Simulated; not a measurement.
## Single-point calculation, with input and output: InSe

- system: InSe (P-6m2, 8 atoms in the cell)
- method: DFT, PBEsol, plane waves, PAW, no spin polarisation

The structure derives from a Materials Project entry. Figures and captions count atoms from 1; the log counts them from 0 in places.

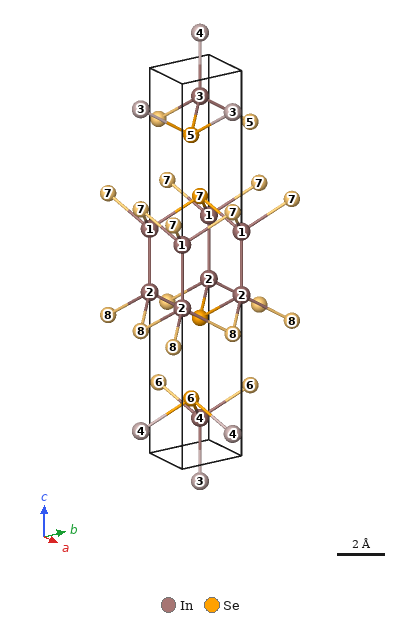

**Figure 1.** The structure (ball-and-stick view of the cell of the calculation, seen slightly off an axis; neighbours outside the cell are drawn fainter; atoms are numbered from 1 in the order of the input). An atom can appear more than once, as a periodic image. Near neighbours in the periodic cell (some may lie outside the picture): In has 1 In at 2.78 Å and 3 Se at 2.64 Å; Se has 3 In at 2.64 Å.

Summary:

```csv
quantity,value
outcome,converged
space group (tolerance 0.01 Å),P-6m2 (187)
electrons treated,116
free energy,−43802.3201 eV
Fermi energy,7.266 eV
gap on the k-point mesh,0.37 eV
pressure,0.00 GPa
largest force (length of the vector),0.001 eV/Å
hardware,"4 threads of Oxide Virtual Turin-like (Zen 5), 32 GiB of memory available, shared host"
wall time,10 s (CPU time 38 s)
peak memory,0.93 GiB
```

Settings chosen away from the usual ones: scf.occupations.method set to fermi_dirac (from gaussian); scf.occupations.width set to 0.001 (from 0.02).

The input:
```yaml
crystal:
  lattice:
    - [4.0082338303, 0.0, 0.0]
    - [-2.0041169152, 3.4712323213, 0.0]
    - [0.0, 0.0, 16.8669189884]
  atoms:
    - { symbol: In, position: [0.0, 0.0, 0.5823102511] }
    - { symbol: In, position: [0.0, 0.0, 0.4176897489] }
    - { symbol: In, position: [0.3333333333, 0.6666666667, 0.9176962949] }
    - { symbol: In, position: [0.3333333333, 0.6666666667, 0.0823037051] }
    - { symbol: Se, position: [0.6666666667, 0.3333333333, 0.841943525] }
    - { symbol: Se, position: [0.6666666667, 0.3333333333, 0.158056475] }
    - { symbol: Se, position: [0.3333333333, 0.6666666667, 0.6580512579] }
    - { symbol: Se, position: [0.3333333333, 0.6666666667, 0.3419487421] }
basis:
  ecutwfc: 420
kpoints:
  mp_grid: { grid: [12, 12, 2] }
hamiltonian:
  xc: pbesol
scf:
  occupations: { method: fermi_dirac, width: 0.001 }
output:
  forces: true
  eigenvalues: true
  stress: true
```

Command:
```bash
dft run input.yaml --threads 4 --pin off --max-ram 10240MiB --backend cpu --events-out ev --progress --plain --runs-dir out
```

What the program printed:
```
Engine: dft, x86_64-unknown-linux-gnu
Pseudopotentials: kind: paw
Pseudopotential: In, paw, valence charge 13, recommended cutoff 420 eV (normal), In.paw
Pseudopotential: Se, paw, valence charge 16, recommended cutoff 420 eV (normal), Se.paw
Functional definition: PBEsol
  exchange = pbesol_x
  correlation = pbesol_c
Crystal: 8 atoms, lattice volume = 234.678 Å³
Basis set: ecut = 420 eV, 4629 PW (Γ), exchange–correlation on 54×54×240 points (8 copies of the dense FFT grid, shifted against one another)
Bands: 70, of which v1, the nominal top of the filled ones, is band 58 counted from 1 (57 counted from 0)
Symmetry: 12 space group operations
Space group: P-6m2 (ITA 187), of the structure as read, at distance tolerance 6.2e-5 Å
k-points: 38 of 288 (time reversal used)
Non-local potential: In, projectors of the file, l = 0: 2, l = 1: 2, l = 2: 2, l = 3: 2
Non-local potential: Se, projectors of the file, l = 0: 2, l = 1: 2, l = 2: 3, l = 3: 1
PAW form: soft (Blöchl's): semilocal exchange-correlation on the pseudo side does not see the compensation charge
PAW frozen core: In, regenerated for the run's functional, and the local potential with it (the file was generated under x = pbe(κ = 0.804, μ = 0.2195149727645171), c = pbe(β = 0.06672455060314922))
PAW frozen core: Se, regenerated for the run's functional, and the local potential with it (the file was generated under x = pbe(κ = 0.804, μ = 0.2195149727645171), c = pbe(β = 0.06672455060314922))
PAW one-centre angular grid: In, 590 points (default); XC on 64 Gauss nodes
PAW one-centre angular grid: Se, 590 points (default); XC on 64 Gauss nodes
Initial density: superposition of atomic densities (neutral atoms: chi_scale 0, normalization atom), corrected by the library's trained network
Initial wavefunctions: pseudopotential atomic-orbital guess
Functional: x = pbesol(κ = 0.804, μ = 0.12345679012345678), c = pbesol(β = 0.046)
SCF iter   1: F=—  HF=-43802.341435 eV  |F-HF|=—  |Δ(HF+E_count)|=         —  Δρ=4.29e-3  dr2=9.07e-2  ethr=1.77e-3  ⟨swp⟩=6.1  Hψ=10548  notcnv=0  defer=8
preconditioner: auto → Resta (q_TF=auto, 2.426 Å⁻¹)  ε∞=3.3  [insulator: Δε(μ)=0.356 eV  Ē_g=13.858 eV  σ=0.001 eV  W_gap=1.00  n_scr=66 (ndim 8)  ℏωp=21.1 eV  f_vac=0.088  D(μ)=0.00/eV (n_scr^D=0)  ε∞_Penn≈3.3]
SCF iter   2: F=—  HF=-43802.320510 eV  |F-HF|=—  |Δ(HF+E_count)|=   2.09e-2  Δρ=1.45e-3  dr2=5.36e-3  ethr=7.82e-5  ⟨swp⟩=3.0  Hψ=3926  notcnv=0  defer=283
SCF iter   3: F=—  HF=-43802.319849 eV  |F-HF|=—  |Δ(HF+E_count)|=   6.61e-4  Δρ=6.43e-4  dr2=1.20e-3  ethr=4.62e-6  ⟨swp⟩=2.1  Hψ=4024  notcnv=0  defer=169
automatic band count: iteration 3 solves 67 bands in place of 70: the levels show a gap, and the empty bands left out lie too high to hold charge; the band table lists the bands solved (type scf.n_extra_bands for more)
SCF iter   4: F=—  HF=-43802.319987 eV  |F-HF|=—  |Δ(HF+E_count)|=   1.38e-4  Δρ=1.81e-4  dr2=1.02e-4  ethr=1.03e-6  ⟨swp⟩=2.0  Hψ=3102  notcnv=0  defer=169
SCF iter   5: F=—  HF=-43802.320045 eV  |F-HF|=—  |Δ(HF+E_count)|=   5.86e-5  Δρ=4.26e-5  dr2=4.76e-6  ethr=8.83e-8  ⟨swp⟩=2.0  Hψ=3224  notcnv=0  defer=169
SCF iter   6: F=—  HF=-43802.320087 eV  |F-HF|=—  |Δ(HF+E_count)|=   4.24e-5  Δρ=9.94e-6  dr2=3.51e-7  ethr=4.11e-9  ⟨swp⟩=2.0  Hψ=4562  notcnv=0  defer=169
SCF iter   7: F=-43802.320088 eV  HF=-43802.320088 eV  |F-HF|=4.08e-8  |Δ(HF+E_count)|=   2.71e-7  Δρ=4.12e-6  dr2=9.66e-8  ethr=8.62e-11  ⟨swp⟩=9.4  Hψ=10869  notcnv=0
SCF 1 converged in 7 iterations: F = -43802.320088 eV  dr2 = 9.66e-8
  greatest PAW one-centre occupation: 1.000 electrons in one spin orbital (limit 2), on the Se atom at site 7 (counted from 0), in its partial waves of l = 2
SCF converged after 7 iterations
Free energy (F): -43802.320088 eV
Harris-Foulkes:  -43802.320088 eV  (|F-HF|=4.08e-8)
Internal energy: -43802.320088 eV  (E = F + TS)
E sigma→0 (E₀):  -43802.320088 eV
Fermi energy:    7.266304 eV
--- Per-component energies (eV) ---
  E_band       = -1846.754157
  E_kinetic    = 1446.210285
  E_local      = -15854.653460  (includes V_loc(G=0)·N_el)
  E_nonlocal   = -896.879480
  E_hartree    = 7294.799158
  E_xc         = -1265.798122
  E_vxc        = -789.986936  (∫ρ·V_xc dr)
  E_paw        = -23808.207210  (= ΣΔE_a)
  E_vpaw       = -341.049457  (= ΣTr[D̂ρ^β])
  E_aug_tail   = -0.002312  (compensation charges beyond the density's cutoff)
  E_ewald      = -10722.766358
  E_core_change = 4.977412  (= ΣΔE_core)
  E_smearing   = -0.000000  (= −TS)
  E_closure    = -0.000000  (closes the sum)
  Σ components = -43802.320088   (vs F -43802.320088, Δ=0.00e0)
--- Forces (eV/Å), atoms counted from 1 ---
  atom   1  In    -0.00000000    -0.00000000    -0.00040324
  atom   2  In    -0.00000000    -0.00000000     0.00040324
  atom   3  In     0.00000000    -0.00000000     0.00032477
  atom   4  In     0.00000000    -0.00000000    -0.00032477
  atom   5  Se     0.00000000     0.00000000     0.00095416
  atom   6  Se     0.00000000     0.00000000    -0.00095416
  atom   7  Se    -0.00000000     0.00000000    -0.00086167
  atom   8  Se    -0.00000000     0.00000000     0.00086167
  max |Σ_I F_I| component: 2.78e-17 eV/Å
--- Stress (GPa, compression-positive) ---
       -0.002629      -0.000000       0.000000
       -0.000000      -0.002629       0.000000
        0.000000       0.000000      -0.001709
  P = ⅓ Tr σ = -0.0023 GPa (-0.023 kbar)
--- Band table (eV; the first three rows and the last of 38) ---
  k-point 0: bands = ["-40.4161", "-40.4161", "-40.4161", "-40.4161", "-40.4134", "-40.4134", "-40.4134", "-40.4134", "-40.3885", "-40.3885", "-40.3885", "-40.3885", "-40.3855", "-40.3855", "-40.3855", "-40.3855", "-40.3782", "-40.3782", "-40.3750", "-40.3750", "-7.6673", "-7.6621", "-7.4684", "-7.4684", "-7.4629", "-7.4629", "-7.3783", "-7.3783", "-7.3730", "-7.3730", "-7.3689", "-7.3689", "-7.3634", "-7.3634", "-7.1851", "-7.1851", "-7.1822", "-7.1797", "-7.1797", "-7.1715", "-6.4417", "-6.2872", "-6.1989", "-6.0376", "0.7164", "1.0465", "2.7803", "3.6562", "5.5529", "5.7409", "5.7409", "5.8151", "5.8151", "5.8971", "5.8971", "5.9781", "5.9781", "7.0808", "7.4518", "8.7291", "9.1002", "9.1711", "11.3229", "11.3229", "11.4027", "11.4027", "12.3250"]
  k-point 1: bands = ["-40.4161", "-40.4161", "-40.4161", "-40.4161", "-40.4134", "-40.4134", "-40.4134", "-40.4134", "-40.3885", "-40.3885", "-40.3885", "-40.3885", "-40.3855", "-40.3855", "-40.3855", "-40.3855", "-40.3782", "-40.3782", "-40.3750", "-40.3750", "-7.6673", "-7.6621", "-7.4684", "-7.4684", "-7.4629", "-7.4629", "-7.3783", "-7.3783", "-7.3730", "-7.3730", "-7.3689", "-7.3689", "-7.3634", "-7.3634", "-7.1851", "-7.1851", "-7.1797", "-7.1797", "-7.1792", "-7.1747", "-6.3874", "-6.3866", "-6.0963", "-6.0950", "0.8609", "0.8635", "3.1850", "3.1904", "5.7673", "5.7673", "5.7709", "5.7709", "5.9446", "5.9446", "5.9483", "5.9483", "6.1587", "6.1900", "8.2246", "8.2825", "9.1504", "9.1675", "11.3584", "11.3584", "11.3643", "11.3643", "12.5402"]
  k-point 2: bands = ["-40.4161", "-40.4161", "-40.4161", "-40.4161", "-40.4134", "-40.4134", "-40.4134", "-40.4134", "-40.3885", "-40.3885", "-40.3885", "-40.3885", "-40.3855", "-40.3855", "-40.3855", "-40.3855", "-40.3781", "-40.3781", "-40.3750", "-40.3750", "-7.6673", "-7.6621", "-7.4972", "-7.4904", "-7.4673", "-7.4618", "-7.4148", "-7.4072", "-7.3732", "-7.3710", "-7.3678", "-7.3655", "-7.3652", "-7.3598", "-7.2145", "-7.2074", "-7.1857", "-7.1804", "-7.1378", "-7.1326", "-6.3605", "-6.2132", "-6.1254", "-5.9699", "0.7665", "1.0714", "2.8132", "3.5438", "5.1761", "5.3839", "5.3877", "5.6221", "5.6411", "5.7252", "5.8173", "5.9052", "5.9096", "7.0348", "7.9889", "8.9336", "9.4958", "9.5296", "10.9631", "11.0078", "11.3903", "11.4871", "12.1325"]
  k-point 37: bands = ["-40.4159", "-40.4159", "-40.4159", "-40.4159", "-40.4132", "-40.4132", "-40.4132", "-40.4132", "-40.3886", "-40.3886", "-40.3886", "-40.3886", "-40.3855", "-40.3855", "-40.3855", "-40.3855", "-40.3780", "-40.3780", "-40.3748", "-40.3748", "-7.7999", "-7.7950", "-7.7032", "-7.6985", "-7.6018", "-7.5965", "-7.4904", "-7.4849", "-7.3692", "-7.3637", "-7.3279", "-7.3225", "-7.3164", "-7.3110", "-7.2232", "-7.2182", "-7.2178", "-7.2128", "-7.0130", "-7.0079", "-4.9643", "-4.9617", "-4.8936", "-4.8910", "0.8245", "0.8339", "1.5845", "1.6012", "3.0791", "3.1289", "3.3649", "3.4368", "4.4958", "4.5779", "4.6939", "4.9915", "5.2177", "5.4952", "8.6779", "8.8842", "9.3951", "9.6163", "10.1846", "10.4944", "11.2086", "11.6405", "12.7650"]
```

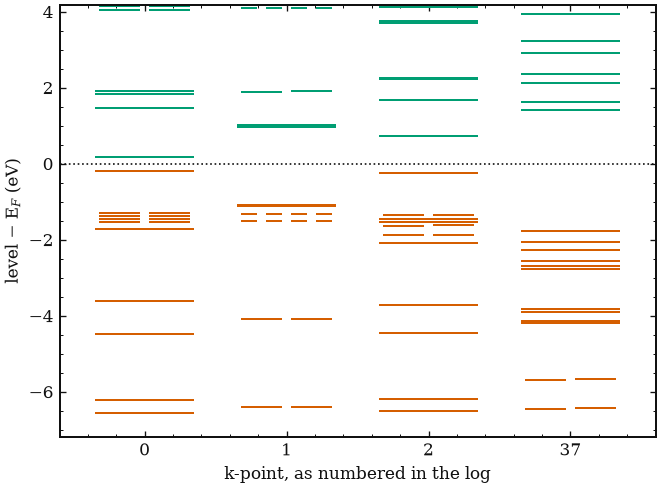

**Figure 2.** Kohn–Sham levels near the Fermi level (dotted) at the few k-points that the log prints; levels within 0.02 eV of each other stand side by side. Among these points the highest filled and lowest empty levels are 0.37 eV apart, which is the gap on the mesh.
